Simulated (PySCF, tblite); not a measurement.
# CH4O: changes of charge

What do calculations give for the changes of charge of CH4O (`CO`)?

Computed with tblite 0.8.0 and PySCF 2.14.0 and routines of our own; the level stands in each step. Atoms count from 0.

**Experimental background.**

NIST CCCBDB values in ase.data.cccbdb_ip reports, for the gas of CH4O: ionisation energy 10.96 eV (vertical); ionisation energy 10.84 eV (adiabatic).

The runs below are set against these values where they give the same quantity.

## 1. The system as given

6 atoms, charge 0, multiplicity 1; geometry from: start built from the parent or by distance geometry.

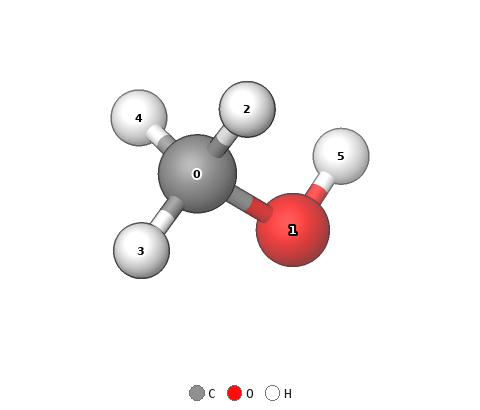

The starting geometry (carbon grey, oxygen red, hydrogen white).

## 2. Geometry optimisation with GFN2-xTB

What the job is given:

```
{"job": {"kind": "relax", "xc": "GFN2-xTB", "basis": "xTB"}, "charge": 0, "multiplicity": 1}
C     -0.380800    -0.017100    -0.008100
O      0.874300    -0.419400    -0.419400
H     -0.376200    -0.127200     1.109900
H     -1.120600    -0.649200    -0.530900
H     -0.486800     1.047600    -0.293600
H      1.496300     0.169300     0.098900
```

The run is started by

```bash
$ OMP_NUM_THREADS=1 python redox_run.py task.json out
```

This one command runs all jobs of the session in turn.

The program printed:

```text
step      E/eV     max force
  0    -223.66620    2.107
  1    -223.74555    0.814
  2    -223.77462    0.591
  3    -223.81983    0.425
  4    -223.82683    0.355
  5    -223.83480    0.351
  6    -223.83998    0.320
  7    -223.84251    0.132
  8    -223.84318    0.095
  9    -223.84352    0.054
 10    -223.84375    0.052
 11    -223.84388    0.026
 12    -223.84393    0.017
 13    -223.84394    0.011
 14    -223.84395    0.012
 15    -223.84397    0.014
 16    -223.84398    0.014
 17    -223.84400    0.014
 18    -223.84402    0.019
 19    -223.84404    0.022
 20    -223.84406    0.019
 21    -223.84408    0.013
 22    -223.84408    0.004
```

Step by step:

```
step  energy from step 0 (eV)  largest force (eV/Å)
   0                   0.0000                2.1069
   1                  -0.0794                0.8138
   2                  -0.1084                0.5913
   3                  -0.1536                0.4254
   4                  -0.1606                0.3550
   5                  -0.1686                0.3511
   6                  -0.1738                0.3197
   7                  -0.1763                0.1320
   8                  -0.1770                0.0948
   9                  -0.1773                0.0537
  10                  -0.1775                0.0517
  11                  -0.1777                0.0265
  12                  -0.1777                0.0168
  13                  -0.1777                0.0112
  14                  -0.1778                0.0122
  15                  -0.1778                0.0144
  16                  -0.1778                0.0142
  17                  -0.1778                0.0136
  18                  -0.1778                0.0188
  19                  -0.1778                0.0223
  20                  -0.1779                0.0186
  21                  -0.1779                0.0127
  22                  -0.1779                0.0037
```

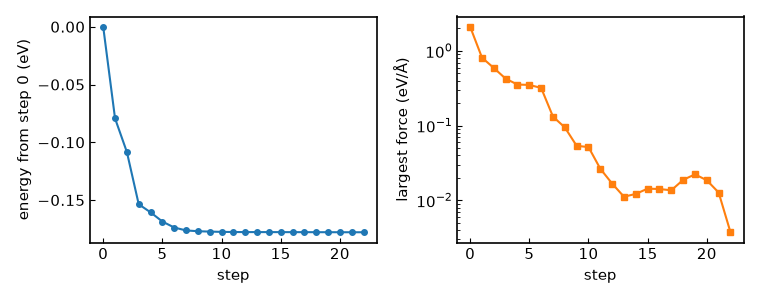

Energy and largest force along the relaxation.

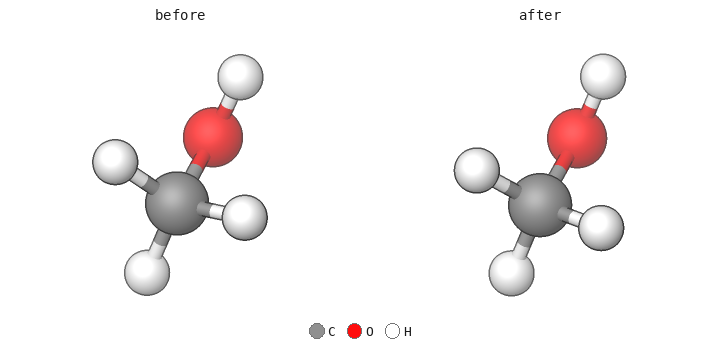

The geometry before (left) and after (right).

Close pairs (by a distance rule), those that changed most:

```
 bond  before (Å)  after (Å)  change (Å)
O1–H5       1.001      0.963      -0.038
C0–H2       1.123      1.095      -0.028
C0–O1       1.381      1.406      +0.026
C0–H3       1.105      1.088      -0.016
C0–H4       1.107      1.095      -0.012
```

The end geometry stands in the next job.

## 3. Harmonic vibrations with GFN2-xTB

What the job is given:

```
{"job": {"kind": "ir", "xc": "GFN2-xTB", "basis": "xTB"}, "charge": 0, "multiplicity": 1}
C     -0.361582     0.001303     0.009787
O      0.915042    -0.416828    -0.405979
H     -0.494236    -0.115248     1.090892
H     -1.078634    -0.635993    -0.504234
H     -0.555053     1.044530    -0.262466
H      1.580708     0.126217     0.028851
```

The program printed:

```text
mode    cm-1     km/mol
  1     373.6    152.29
  2    1030.9     86.43
  3    1091.3     25.84
  4    1140.2      2.85
  5    1314.6     67.99
  6    1416.5      3.39
  7    1485.2      4.70
  8    1489.7      1.38
  9    2919.4     68.14
 10    2938.9     54.81
 11    3034.2     17.68
 12    3558.7      7.80
ZPE 130.353  H(298)-E 141.433  G(298)-E 70.778 kJ/mol  S 236.98 J/(mol K)
```

Which atoms move in the most intense modes:

```
cm⁻¹  km/mol                               atoms
 374   152.3                             H5 74 %
1031    86.4  H3 36 %, H5 25 %, O1 13 %, C0 11 %
1091    25.8           C0 45 %, O1 33 %, H5 11 %
1315    68.0  H5 54 %, C0 13 %, H3 13 %, O1 11 %
2919    68.1                    H2 46 %, H4 45 %
2939    54.8                    H4 49 %, H2 47 %
3034    17.7                             H3 93 %
3559     7.8                             H5 94 %
```

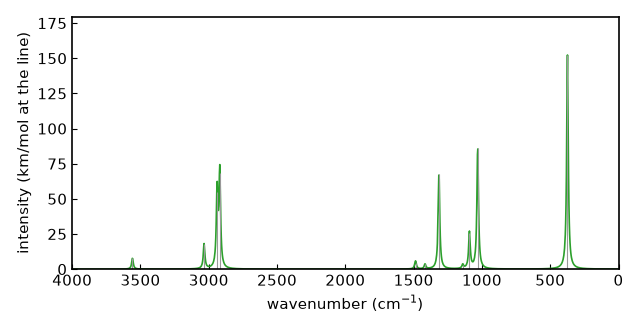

The infrared spectrum from these modes, unscaled. Lines are broadened to a width of 14 cm⁻¹ (Lorentzian).

## 4. Geometry optimisation at PBE0-D3(BJ)/def2-SVP

Settings changed since step 3:

```diff
@@ -1,2 +1,2 @@
-{"job": {"kind": "ir", "xc": "GFN2-xTB", "basis": "xTB"}, "charge": 0, "multiplicity": 1}
+{"job": {"xc": "PBE0", "basis": "def2-SVP", "d3": "d3bj", "grid": 1, "kind": "geom"}, "charge": 0, "multiplicity": 1}
 C     -0.361582     0.001303     0.009787
```

The program printed:

```text
step   0  E = -115.49965673  max force = 0.018833
step   1  E = -115.50022481  max force = 0.003003
step   2  E = -115.50023535  max force = 0.000176
optimisation converged
```

Wall time 1.6 s (1 thread of Arm Neoverse V2, shared host).

Relaxation path:

```
step  energy from step 0 (eV)  largest force component (eV/Å)
   0                   0.0000                          0.9684
   1                  -0.0155                          0.1544
   2                  -0.0157                          0.0091
```

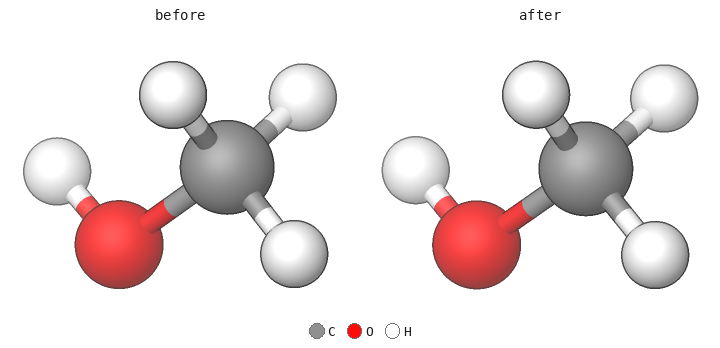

The geometry before (left) and after (right).

Distances of close pairs at the start and the end, largest changes first:

```
 bond  before (Å)  after (Å)  change (Å)
C0–H4       1.095      1.108      +0.013
C0–H2       1.095      1.108      +0.013
C0–H3       1.088      1.100      +0.012
C0–O1       1.406      1.397      -0.009
O1–H5       0.963      0.962      -0.001
```

The final coordinates are the input of the step that follows.

```
                         at the end point                  value
  point group (found at 0.08 Å tolerance)                     Cs
rotational constants (GHz, main isotopes)  127.5, 25.254, 24.360
                        dipole moment (D)                   1.64
```

## 5. Harmonic vibrations (CH4O): PBE0-D3(BJ)/def2-SVP

What the job is given:

```
{"job": {"xc": "PBE0", "basis": "def2-SVP", "d3": "d3bj", "grid": 2, "kind": "hessian"}, "charge": 0, "multiplicity": 1}
C     -0.341602    -0.008036     0.007169
O      0.928954    -0.404717    -0.417888
H     -0.497537    -0.128995     1.097672
H     -1.079888    -0.647119    -0.500059
H     -0.583004     1.041702    -0.253569
H      1.579417     0.149442     0.022940
```

The program printed:

```text
coarse grid: 4656 points
cycle   1  E = -115.4183328846  dE =  6.192e-02  |g| = 5.665e-01  |ddm| = 2.148e+00
cycle   2  E = -115.3710922372  dE =  4.724e-02  |g| = 7.627e-01  |ddm| = 1.014e+00
cycle   3  E = -115.4789247499  dE = -1.078e-01  |g| = 3.889e-02  |ddm| = 6.075e-01
cycle   4  E = -115.4791869474  dE = -2.622e-04  |g| = 1.510e-02  |ddm| = 3.516e-02
cycle   5  E = -115.4792404392  dE = -5.349e-05  |g| = 3.734e-03  |ddm| = 1.487e-02
cycle   6  E = -115.4792435982  dE = -3.159e-06  |g| = 1.936e-04  |ddm| = 2.931e-03
final grid: 43904 points
cycle   7  E = -115.5002101809  dE = -9.183e-06  |g| = 6.370e-03  |ddm| = 1.293e-02
cycle   8  E = -115.5002050306  dE =  5.150e-06  |g| = 8.253e-03  |ddm| = 9.654e-03
cycle   9  E = -115.5002186309  dE = -1.360e-05  |g| = 5.181e-04  |ddm| = 5.474e-03
cycle  10  E = -115.5002186891  dE = -5.822e-08  |g| = 6.684e-05  |ddm| = 4.818e-04
cycle  11  E = -115.5002186900  dE = -9.001e-10  |g| = 7.620e-06  |ddm| = 4.887e-05
cycle  12  E = -115.5002186900  dE = -1.108e-11  |g| = 7.452e-07  |ddm| = 7.815e-06
converged SCF energy = -115.5002186900

mode    cm-1
  1     339.2
  2    1076.5
  3    1145.7
  4    1178.3
  5    1369.2
  6    1470.7
  7    1475.7
  8    1496.6
  9    2990.6
 10    3052.3
 11    3141.6
 12    3898.4
ZPE 135.386  H(298)-E 146.521  G(298)-E 75.728 kJ/mol  S 237.44 J/(mol K)
```

Run time: 12 s. Hardware: 1 thread of Arm Neoverse V2, shared host; peak memory 0.63 GiB.

Zero-point energy 135.39 kJ/mol (xTB gave 130.35).

## 6. Single point (CH₄O): wB97X-D3(BJ)/ma-def2-TZVP

Geometry: PBE0-D3(BJ)/def2-SVP.

What the job is given:

```
{"job": {"kind": "sp", "xc": "wB97X", "basis": "ma-def2-TZVP", "d3": "d3bj", "grid": 2}, "charge": 0, "multiplicity": 1}
C     -0.341602    -0.008036     0.007169
O      0.928954    -0.404717    -0.417888
H     -0.497537    -0.128995     1.097672
H     -1.079888    -0.647119    -0.500059
H     -0.583004     1.041702    -0.253569
H      1.579417     0.149442     0.022940
```

The program printed:

```text
coarse grid: 4656 points
cycle   1  E = -115.7527356279  dE =  6.414e-02  |g| = 5.553e-01  |ddm| = 1.452e+00
cycle   2  E = -115.7526168216  dE =  1.188e-04  |g| = 5.935e-01  |ddm| = 5.690e-01
cycle   3  E = -115.8091103456  dE = -5.649e-02  |g| = 2.979e-02  |ddm| = 2.631e-01
cycle   4  E = -115.8092805658  dE = -1.702e-04  |g| = 6.704e-03  |ddm| = 2.379e-02
cycle   5  E = -115.8092933859  dE = -1.282e-05  |g| = 1.611e-03  |ddm| = 9.290e-03
cycle   6  E = -115.8092940714  dE = -6.855e-07  |g| = 5.747e-04  |ddm| = 2.430e-03
final grid: 43904 points
cycle   7  E = -115.8077944732  dE = -2.206e-05  |g| = 3.579e-03  |ddm| = 1.605e-02
cycle   8  E = -115.8077945148  dE = -4.157e-08  |g| = 3.525e-03  |ddm| = 3.033e-03
cycle   9  E = -115.8077964434  dE = -1.929e-06  |g| = 2.415e-04  |ddm| = 1.477e-03
cycle  10  E = -115.8077964546  dE = -1.116e-08  |g| = 9.930e-05  |ddm| = 2.226e-04
cycle  11  E = -115.8077964569  dE = -2.391e-09  |g| = 1.522e-05  |ddm| = 6.216e-05
converged SCF energy = -115.8077964569
```

It took 1.2 s on 1 thread of Arm Neoverse V2, shared host.

## 7. Single point (CH4O+ (doublet)): wB97X-D3(BJ)/ma-def2-TZVP

Geometry: PBE0-D3(BJ)/def2-SVP, that of another charge or spin state.

What the job is given:

```
{"job": {"kind": "sp", "xc": "wB97X", "basis": "ma-def2-TZVP", "d3": "d3bj", "grid": 2}, "charge": 1, "multiplicity": 2}
C     -0.341602    -0.008036     0.007169
O      0.928954    -0.404717    -0.417888
H     -0.497537    -0.128995     1.097672
H     -1.079888    -0.647119    -0.500059
H     -0.583004     1.041702    -0.253569
H      1.579417     0.149442     0.022940
```

The program printed:

```text
final grid: 43904 points
cycle   1  E = -115.3352717639  dE = -7.152e-03  |g| = 4.582e-01  |ddm| = 3.988e-01
cycle   2  E = -115.3183138190  dE =  1.696e-02  |g| = 4.986e-01  |ddm| = 3.669e-01
cycle   3  E = -115.4026069446  dE = -8.429e-02  |g| = 2.529e-02  |ddm| = 2.064e-01
cycle   4  E = -115.4030685752  dE = -4.616e-04  |g| = 1.356e-02  |ddm| = 2.040e-02
cycle   5  E = -115.4032488156  dE = -1.802e-04  |g| = 5.860e-03  |ddm| = 1.232e-02
cycle   6  E = -115.4033247668  dE = -7.595e-05  |g| = 1.766e-03  |ddm| = 1.102e-02
cycle   7  E = -115.4033334539  dE = -8.687e-06  |g| = 4.948e-04  |ddm| = 4.029e-03
cycle   8  E = -115.4033339504  dE = -4.965e-07  |g| = 1.272e-04  |ddm| = 9.533e-04
cycle   9  E = -115.4033339805  dE = -3.010e-08  |g| = 2.768e-05  |ddm| = 2.788e-04
cycle  10  E = -115.4033339817  dE = -1.237e-09  |g| = 7.563e-06  |ddm| = 4.851e-05
converged SCF energy = -115.4033339817
```

Wall time 2.4 s (1 thread of Arm Neoverse V2, shared host).

## 8. Optimising the geometry with GFN2-xTB

This step treats CH₄O+ (doublet), labelled `C[OH+]` (the label fixes atoms and charge, not where charge and spin sit).

What the job is given:

```
{"job": {"kind": "relax", "xc": "GFN2-xTB", "basis": "xTB"}, "charge": 1, "multiplicity": 2}
C     -0.325400    -0.014200     0.001900
O      0.918200    -0.396100    -0.440900
H     -0.480100    -0.136600     1.100900
H     -1.082400    -0.632500    -0.520700
H     -0.586200     1.037900    -0.242200
H      1.568400     0.147700     0.014200
```

The program printed:

```text
step      E/eV     max force
  0    -208.43699    2.229
  1    -208.53221    0.680
  2    -208.56046    0.663
  3    -208.59611    0.365
  4    -208.60396    0.253
  5    -208.60828    0.192
  6    -208.61261    0.270
  7    -208.61543    0.227
  8    -208.61671    0.104
  9    -208.61711    0.057
 10    -208.61728    0.047
 11    -208.61742    0.041
 12    -208.61756    0.040
 13    -208.61764    0.023
 14    -208.61766    0.013
 15    -208.61767    0.007
```

Relaxation path:

```
step  energy from step 0 (eV)  largest force (eV/Å)
   0                   0.0000                2.2291
   1                  -0.0952                0.6798
   2                  -0.1235                0.6632
   3                  -0.1591                0.3646
   4                  -0.1670                0.2531
   5                  -0.1713                0.1924
   6                  -0.1756                0.2701
   7                  -0.1784                0.2272
   8                  -0.1797                0.1038
   9                  -0.1801                0.0570
  10                  -0.1803                0.0473
  11                  -0.1804                0.0412
  12                  -0.1806                0.0402
  13                  -0.1806                0.0233
  14                  -0.1807                0.0135
  15                  -0.1807                0.0071
```

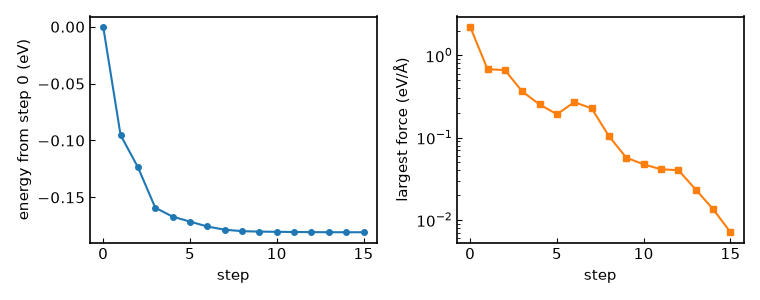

Energy and force, step by step.

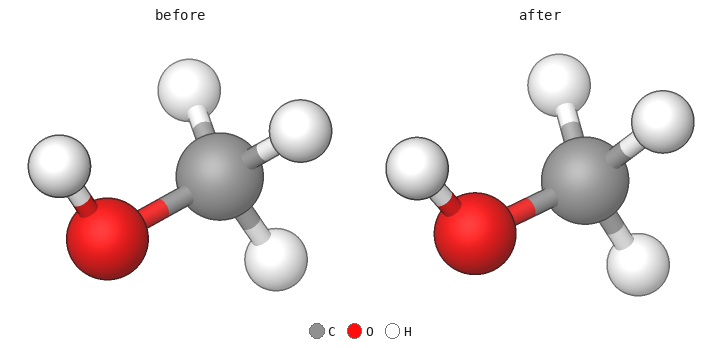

The geometry before (left) and after (right).

Close pairs (by a distance rule), those that changed most:

```
 bond  before (Å)  after (Å)  change (Å)
C0–O1       1.374      1.325      -0.049
O1–H5       0.962      0.982      +0.020
C0–H4       1.111      1.130      +0.019
C0–H2       1.117      1.128      +0.012
C0–H3       1.108      1.098      -0.010
```

The final coordinates are the input of the step that follows.

## 9. Infrared spectrum with GFN2-xTB

What the job is given:

```
{"job": {"kind": "ir", "xc": "GFN2-xTB", "basis": "xTB"}, "charge": 1, "multiplicity": 2}
C     -0.343867    -0.050888    -0.035029
O      0.885060    -0.365743    -0.417535
H     -0.493496    -0.053524     1.083065
H     -1.072800    -0.685767    -0.556019
H     -0.596078     1.043916    -0.155232
H      1.633766     0.118262    -0.006134
```

The program printed:

```text
mode    cm-1     km/mol
  1      77.5      8.56
  2     900.2     36.16
  3     992.4     67.29
  4    1144.1    167.11
  5    1178.1     31.11
  6    1194.3    240.36
  7    1257.8     82.56
  8    1374.6     15.44
  9    2495.0    166.95
 10    2634.4     43.69
 11    2955.5     34.31
 12    3248.5    168.79
ZPE 116.351  H(298)-E 128.757  G(298)-E 53.527 kJ/mol  S 252.32 J/(mol K)
```

The strongest bands and the atoms that carry them (share of the mass-weighted mode):

```
cm⁻¹  km/mol                               atoms
 900    36.2           H4 43 %, H2 34 %, C0 16 %
 992    67.3  H5 44 %, H3 21 %, H2 16 %, H4 13 %
1144   167.1           H3 57 %, H4 17 %, H5 13 %
1194   240.4  H2 33 %, H4 29 %, H5 18 %, C0 14 %
1258    82.6           O1 40 %, C0 24 %, H3 16 %
2495   166.9                    H4 54 %, H2 39 %
2634    43.7                    H2 55 %, H4 40 %
3248   168.8                             H5 94 %
```

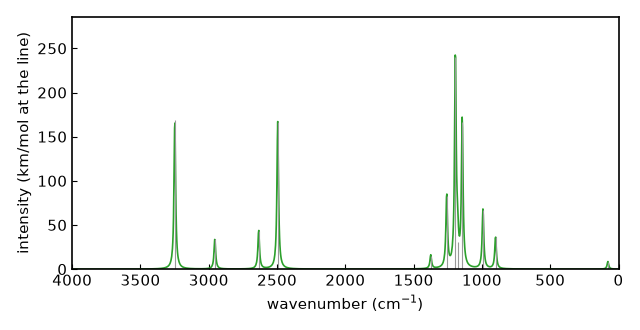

The infrared spectrum from these modes, unscaled. Lines are broadened to a width of 14 cm⁻¹ (Lorentzian).

## 10. Relaxing the molecule at PBE0-D3(BJ)/def2-SVP

This step treats CH4O+ (doublet), labelled `C[OH+]` (the label fixes atoms and charge, not where charge and spin sit).

Settings changed since step 9:

```diff
@@ -1,2 +1,2 @@
-{"job": {"kind": "ir", "xc": "GFN2-xTB", "basis": "xTB"}, "charge": 1, "multiplicity": 2}
+{"job": {"xc": "PBE0", "basis": "def2-SVP", "d3": "d3bj", "grid": 1, "kind": "geom"}, "charge": 1, "multiplicity": 2}
 C     -0.343867    -0.050888    -0.035029
```

The program printed:

```text
step   0  E = -115.11465929  max force = 0.017215
step   1  E = -115.11580162  max force = 0.004668
step   2  E = -115.11583501  max force = 0.000598
step   3  E = -115.11583876  max force = 0.000304
optimisation converged
```

Wall time 2.9 s (1 thread of Arm Neoverse V2, shared host).

The steps of the relaxation:

```
step  energy from step 0 (eV)  largest force component (eV/Å)
   0                   0.0000                          0.8852
   1                  -0.0311                          0.2400
   2                  -0.0320                          0.0308
   3                  -0.0321                          0.0156
```

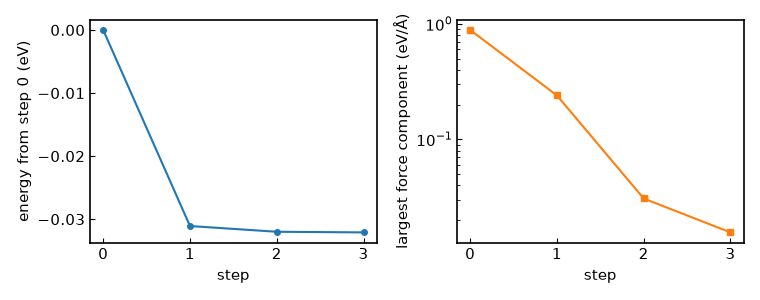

Energy and force, step by step.

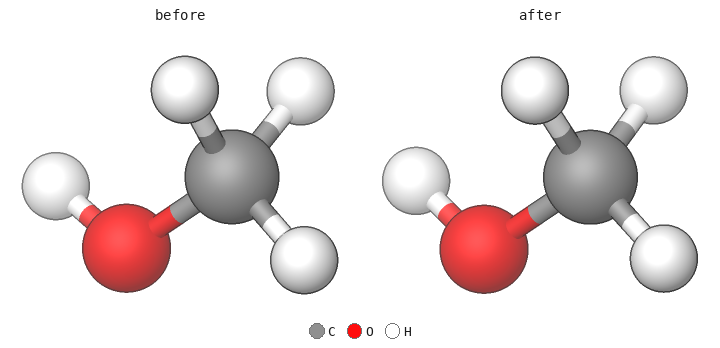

The geometry before (left) and after (right).

Close pairs (by a distance rule), those that changed most:

```
 bond  before (Å)  after (Å)  change (Å)
C0–O1       1.325      1.343      +0.018
C0–H4       1.130      1.137      +0.007
O1–H5       0.982      0.987      +0.006
C0–H2       1.128      1.133      +0.005
C0–H3       1.098      1.096      -0.002
```

The final coordinates are the input of the step that follows.

```
                         at the end point                  value
  point group (found at 0.08 Å tolerance)                     Cs
rotational constants (GHz, main isotopes)  124.2, 27.013, 25.354
                                     ⟨S²⟩                  0.755
```

## 11. Harmonic vibrations (CH₄O+ (doublet), C[OH+]): PBE0-D3(BJ)/def2-SVP

What the job is given:

```
{"job": {"xc": "PBE0", "basis": "def2-SVP", "d3": "d3bj", "grid": 2, "kind": "hessian"}, "charge": 1, "multiplicity": 2}
C     -0.364385    -0.062860    -0.042461
O      0.883045    -0.385384    -0.422460
H     -0.454144    -0.050052     1.086495
H     -1.108074    -0.686707    -0.552006
H     -0.540309     1.052118    -0.178278
H      1.593069     0.136816     0.022757
```

The program printed:

```text
coarse grid: 4656 points
cycle   1  E = -115.0565718218  dE =  4.601e-01  |g| = 2.644e-01  |ddm| = 1.530e+00
cycle   2  E = -115.0269519810  dE =  2.962e-02  |g| = 4.131e-01  |ddm| = 4.465e-01
cycle   3  E = -115.0945664253  dE = -6.761e-02  |g| = 3.862e-02  |ddm| = 2.645e-01
cycle   4  E = -115.0953205768  dE = -7.542e-04  |g| = 2.549e-02  |ddm| = 4.352e-02
cycle   5  E = -115.0956011051  dE = -2.805e-04  |g| = 9.491e-03  |ddm| = 2.082e-02
cycle   6  E = -115.0956554145  dE = -5.431e-05  |g| = 3.236e-03  |ddm| = 9.922e-03
cycle   7  E = -115.0956627512  dE = -7.337e-06  |g| = 5.272e-04  |ddm| = 4.427e-03
final grid: 43904 points
cycle   8  E = -115.1158248511  dE = -7.472e-06  |g| = 4.726e-03  |ddm| = 8.575e-03
cycle   9  E = -115.1158078645  dE =  1.699e-05  |g| = 8.152e-03  |ddm| = 7.872e-03
cycle  10  E = -115.1158344887  dE = -2.662e-05  |g| = 4.707e-04  |ddm| = 4.894e-03
cycle  11  E = -115.1158346035  dE = -1.148e-07  |g| = 1.593e-04  |ddm| = 4.388e-04
cycle  12  E = -115.1158346212  dE = -1.765e-08  |g| = 5.596e-05  |ddm| = 1.935e-04
cycle  13  E = -115.1158346233  dE = -2.119e-09  |g| = 5.058e-06  |ddm| = 7.691e-05
cycle  14  E = -115.1158346233  dE = -3.794e-11  |g| = 1.154e-06  |ddm| = 1.188e-05
converged SCF energy = -115.1158346233

mode    cm-1
  1    -177.8
  2     896.6
  3     957.1
  4    1030.8
  5    1249.1
  6    1254.5
  7    1275.1
  8    1463.9
  9    2711.1
 10    2785.4
 11    3232.1
 12    3600.2
ZPE 123.417  H(298)-E 135.361  G(298)-E 61.270 kJ/mol  S 248.50 J/(mol K)
```

It took 23 s on 1 thread of Arm Neoverse V2, shared host; peak memory 0.7 GiB.

Zero-point energy 123.42 kJ/mol (xTB gave 116.35). The log holds an imaginary mode, so this geometry is no minimum and the value is not that of one.

(Continued in part 2 of 3.)
